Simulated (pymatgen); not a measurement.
# Which structure gives this powder pattern?

Strontium, with a density of 2.58 g/cm³, gives this powder pattern with Cu Kα₁ radiation (1.5406 Å). What is its structure?

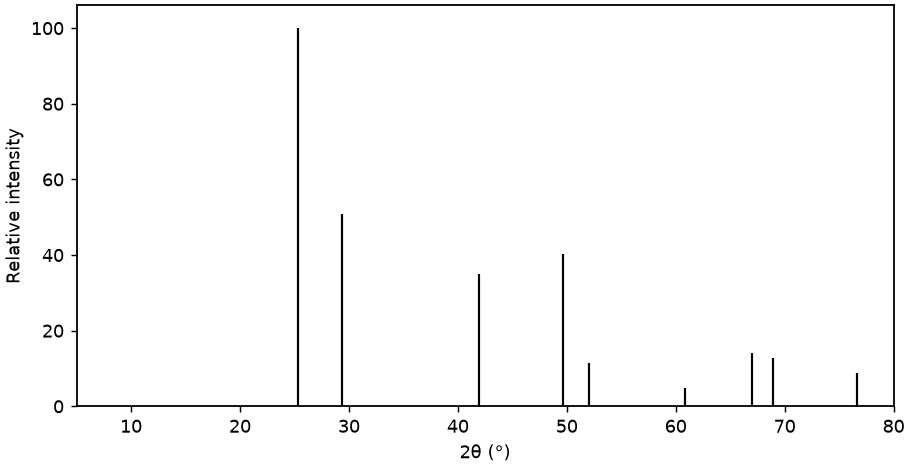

## Solution

1. With Cu Kα₁ radiation (1.5406 Å) the first seven lines stand at 2θ = 25.33°, 29.33°, 41.96°, 49.65°, 52.02°, 60.84° and 66.98°. Their sin² θ stand to each other as 3, 4, 8, 11, 12, 16 and 19, sums of three squares. Only lines with all indices odd or all even occur, so the lattice is face-centred cubic, with a = 6.085 Å.
2. An atom weighs 87.6 g/mol. With the density of 2.58 g/cm³ the cell holds ρa³N_A/M = 4.00 of them, so four.
3. Four atoms a cell is one on each lattice point, so nothing is left to place.

Strontium is face-centred cubic, space group Fm3̄m, a = 6.085 Å. Each atom has twelve neighbours at a/√2 = 4.30 Å. (The pattern is a simulation.)

The run (pymatgen, X-ray powder pattern, Sr) took 2.7 s on 1 thread of Arm Neoverse N1, shared host.
